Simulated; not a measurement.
Run report: C, single-point calculation

C (8 atoms in the cell), computed with DFT LDA, scalar-relativistic, plane waves, PAW, no spin polarisation.

The structure derives from an entry of the Crystallography Open Database. It belongs to a series of runs on one base structure; here: all atoms moved at random (sigma 0.3 A a component), cell strained at random (sigma 0.05). Figures and captions count atoms from 1; the log counts them from 0 in places.

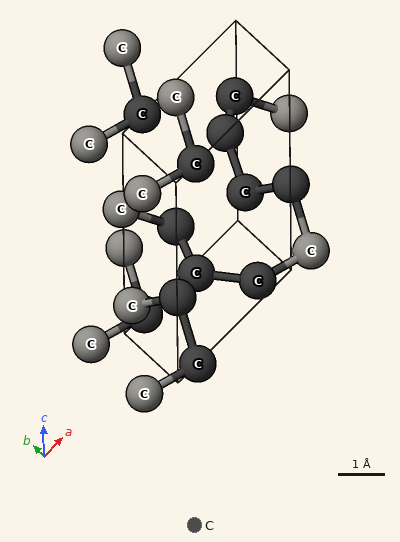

The input geometry (ball-and-stick view of the cell of the calculation, set on other vectors, seen slightly off an axis; neighbours outside the cell are drawn fainter). An atom can appear more than once, as a periodic image. Near neighbours in the periodic cell (some may lie outside the picture): C has 2 C at 0.95 to 1.58 Å.

### Results in brief

| quantity | value |
| --- | --- |
| outcome | converged |
| space group (tolerance 0.01 Å) | P1 (1) |
| electrons treated | 32 |
| free energy | −1919.6428 eV |
| Fermi energy | 8.486 eV |
| gap on the k-point mesh | none (metallic) |
| pressure | 56.39 GPa |
| largest force (length of the vector) | 67.677 eV/Å |
| hardware | 2 threads of Intel Xeon @ 2.70GHz, 189 GiB of memory available, shared host |
| wall time | 51 s (CPU time 1.7 min) |
| peak memory | 0.93 GiB |

### Input
```yaml
crystal:
  lattice:
    - [-0.0434798113, -4.2105027879, 0.0262865383]
    - [-2.2798239818, -2.1095073435, -2.9321734461]
    - [2.5369310743, -2.0592709532, -3.1509713605]
  atoms:
    - { symbol: C, position: [0.72023127, 0.4616770393, 0.6241985952] }
    - { symbol: C, position: [0.8920377525, -0.0454954089, 0.9797195] }
    - { symbol: C, position: [0.4153195376, 0.7272817652, 0.2301412747] }
    - { symbol: C, position: [0.2407750863, 0.4023164861, 0.7526326713] }
    - { symbol: C, position: [0.074490367, 0.6361813002, 0.5384154053] }
    - { symbol: C, position: [0.1849243302, 0.0743542041, 0.9255490229] }
    - { symbol: C, position: [0.6053464253, 0.6562645984, 0.3295819041] }
    - { symbol: C, position: [0.866875231, 0.0874200156, 0.6197616266] }
basis:
  ecutwfc: 420
kpoints:
  mp_grid: { grid: [10, 10, 10] }
hamiltonian:
  xc: lda
scf:
  occupations: { method: gaussian, width: 0.03 }
output:
  forces: true
  stress: true
  eigenvalues: true
```

Launched with:
```bash
dft run input.yaml --threads 2 --pin off --max-ram 5120MiB --backend cpu --events-out ev --progress --plain --runs-dir out
```

### Log
```
Engine: dft, x86_64-unknown-linux-gnu
Pseudopotentials: kind: paw
Pseudopotential: C, paw, valence charge 4, recommended cutoff 420 eV (normal), C.paw
Functional definition: SPW92
  exchange = slater_x
  correlation = pw_c
Crystal: 8 atoms, lattice volume = 61.805 Å³
Basis set: ecut = 420 eV, 1211 PW (Γ)
Bands: 24, of which v1, the nominal top of the filled ones, is band 16 counted from 1 (15 counted from 0)
Symmetry: 1 space group operations
Space group: P1 (ITA 1), of the structure as read, at distance tolerance 4.0e-5 Å
k-points: 504 of 1000 (time reversal used)
Non-local potential: C, projectors of the file, l = 0: 2, l = 1: 2, l = 2: 1
PAW form: soft (Blöchl's): semilocal exchange-correlation on the pseudo side does not see the compensation charge
PAW frozen core: C, regenerated for the run's functional, and the local potential with it (the file was generated under x = pbe(κ = 0.804, μ = 0.2195149727645171), c = pbe(β = 0.06672455060314922))
PAW one-centre angular grid: C, 110 points (default); XC on 64 Gauss nodes
Initial density: superposition of atomic densities (neutral atoms: chi_scale 0, normalization atom), corrected by the library's trained network
Initial wavefunctions: pseudopotential atomic-orbital guess
Functional: x = slater, c = lda
SCF iter   1: F=—  HF=-1919.692496 eV  |F-HF|=—  |Δ(HF+E_count)|=         —  Δρ=1.81e-2  dr2=1.58e-1  ethr=1.77e-3  ⟨swp⟩=6.1  Hψ=58392  notcnv=0  defer=3
preconditioner: auto → LDOS  [metal: Δε(μ)=0.003 eV  Ē_g=13.113 eV  σ=0.030 eV  W_gap=0.06  n_scr=14 (ndim 8)  ℏωp=26.7 eV  f_vac=0.010  D(μ)=1.83/eV (n_scr^D=14)  β→1.0]
SCF iter   2: F=—  HF=-1919.647725 eV  |F-HF|=—  |Δ(HF+E_count)|=   4.48e-2  Δρ=5.38e-3  dr2=1.60e-2  ethr=4.95e-4  ⟨swp⟩=3.0  Hψ=26612  notcnv=0  defer=1420
preconditioner: auto → Kerker (q_TF=auto, 2.445 Å⁻¹)  [metal: Δε(μ)=0.009 eV  Ē_g=13.106 eV  σ=0.030 eV  W_gap=0.17  n_scr=14 (ndim 8)  ℏωp=26.7 eV  f_vac=0.009  D(μ)=1.82/eV (n_scr^D=14)  β→0.5]
SCF iter   3: F=—  HF=-1919.643080 eV  |F-HF|=—  |Δ(HF+E_count)|=   4.64e-3  Δρ=1.72e-3  dr2=1.27e-3  ethr=5.02e-5  ⟨swp⟩=2.8  Hψ=20361  notcnv=0  defer=1420
SCF iter   4: F=—  HF=-1919.642846 eV  |F-HF|=—  |Δ(HF+E_count)|=   2.34e-4  Δρ=5.32e-4  dr2=1.77e-4  ethr=3.96e-6  ⟨swp⟩=2.1  Hψ=18217  notcnv=0  defer=1420
SCF iter   5: F=—  HF=-1919.642817 eV  |F-HF|=—  |Δ(HF+E_count)|=   2.89e-5  Δρ=1.18e-4  dr2=1.25e-5  ethr=5.54e-7  ⟨swp⟩=2.1  Hψ=17788  notcnv=0  defer=1420
SCF iter   6: F=—  HF=-1919.642816 eV  |F-HF|=—  |Δ(HF+E_count)|=   5.82e-7  Δρ=3.04e-5  dr2=8.88e-7  ethr=3.92e-8  ⟨swp⟩=2.2  Hψ=17793  notcnv=0  defer=1420
SCF iter   7: F=-1919.642816 eV  HF=-1919.642816 eV  |F-HF|=7.48e-9  |Δ(HF+E_count)|=   3.76e-8  Δρ=9.05e-6  dr2=7.37e-8  ethr=3.13e-10  ⟨swp⟩=9.9  Hψ=54943  notcnv=0
SCF 1 converged in 7 iterations: F = -1919.642816 eV  dr2 = 7.37e-8
  greatest PAW one-centre occupation: 0.811 electrons in one spin orbital (limit 2), on the C atom at site 6 (counted from 0), in its partial waves of l = 1
SCF converged after 7 iterations
Free energy (F): -1919.642816 eV
Harris-Foulkes:  -1919.642816 eV  (|F-HF|=7.48e-9)
Internal energy: -1919.641939 eV  (E = F + TS)
E sigma→0 (E₀):  -1919.642378 eV
Entropy (-TS):   -0.000877 eV (-0.110 meV/atom)
Fermi energy:    8.485996 eV
--- Per-component energies (eV) ---
  E_band       = -12.477301
  E_kinetic    = 734.860287
  E_local      = -1013.864012  (includes V_loc(G=0)·N_el)
  E_nonlocal   = 243.066376
  E_hartree    = 279.767893
  E_xc         = -381.042273
  E_vxc        = -473.509818  (∫ρ·V_xc dr)
  E_paw        = -736.382388  (= ΣΔE_a)
  E_vpaw       = -62.566622  (= ΣTr[D̂ρ^β])
  E_aug_tail   = 0.000072  (compensation charges beyond the density's cutoff)
  E_ewald      = -1046.550554
  E_core_change = 0.502660  (= ΣΔE_core)
  E_smearing   = -0.000877  (= −TS)
  E_closure    = 0.000000  (closes the sum)
  Σ components = -1919.642816   (vs F -1919.642816, Δ=0.00e0)
--- Forces (eV/Å), atoms counted from 1 ---
  atom   1  C     -4.12346598     0.88967644     2.02020308
  atom   2  C     -2.17753116    -1.39439480     1.92647545
  atom   3  C    -29.35226934    60.81221827     4.52192034
  atom   4  C      9.96242300    -4.35825061     0.56917656
  atom   5  C     -7.64579737     4.19883123    -1.18113857
  atom   6  C      5.40843780    -0.72276661    -0.36194921
  atom   7  C     20.97346356   -59.74570458    -5.56210961
  atom   8  C      6.95478738     0.32040730    -1.93263487
  max |Σ_I F_I| component: 5.68e-5 eV/Å
--- Stress (GPa, compression-positive) ---
       44.490076     -86.892637      -8.044433
      -86.892638     129.901532       9.970212
       -8.044434       9.970211      -5.213440
  P = ⅓ Tr σ = 56.3927 GPa (563.927 kbar)
--- Band table (eV; the first three rows and the last of 504) ---
  k-point 0: bands = ["-12.0394", "-7.8942", "-6.1381", "-5.6782", "-3.3237", "-2.1326", "-1.2680", "-0.4714", "0.2067", "1.8968", "2.6403", "3.6010", "3.9687", "4.3455", "5.5671", "7.4723", "9.2690", "11.0359", "11.5498", "12.2931", "13.3188", "14.9377", "15.9378", "16.2083"]
  k-point 1: bands = ["-11.9967", "-8.0552", "-6.1454", "-5.5635", "-3.3973", "-2.1122", "-1.2833", "-0.3998", "0.2311", "1.9308", "2.6396", "3.5896", "3.9511", "4.4885", "5.6281", "7.4018", "9.2624", "10.6798", "11.7583", "12.2879", "13.3502", "14.9152", "15.6225", "16.4441"]
  k-point 2: bands = ["-11.8751", "-8.4356", "-6.1600", "-5.3206", "-3.5658", "-2.0326", "-1.4043", "-0.1186", "0.2221", "2.0847", "2.6256", "3.5014", "3.9697", "4.8138", "5.8238", "7.2137", "9.1115", "10.3202", "11.6944", "12.4148", "13.4317", "14.7578", "15.3216", "16.7252"]
  k-point 503: bands = ["-11.0964", "-9.1492", "-6.7648", "-5.5461", "-4.1298", "-3.4882", "-0.4773", "0.0805", "2.0110", "2.4837", "2.8956", "3.7973", "4.6581", "5.0999", "6.4974", "8.0755", "8.3703", "10.6256", "10.6966", "11.6371", "12.2966", "14.7575", "15.3594", "16.3734"]
```

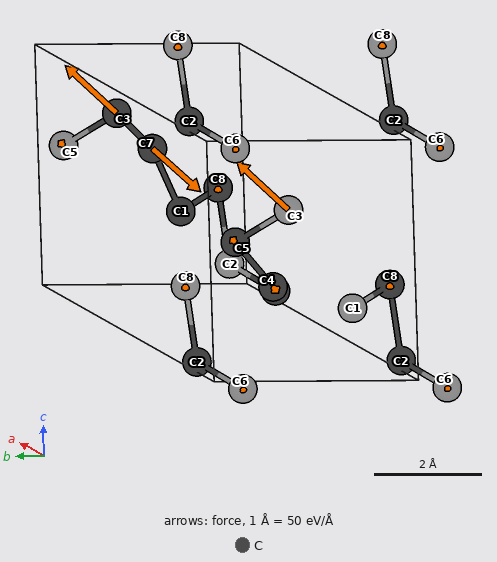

Forces on the atoms as orange arrows (ball-and-stick view of the cell of the calculation, set on other vectors, seen at an oblique angle; neighbours outside the cell are drawn fainter; atoms are numbered from 1 in the order of the input); the smallest are left out. The largest act on C3 (67.68 eV/Å); C7 (63.56 eV/Å). The geometry is not a stationary point of this energy.
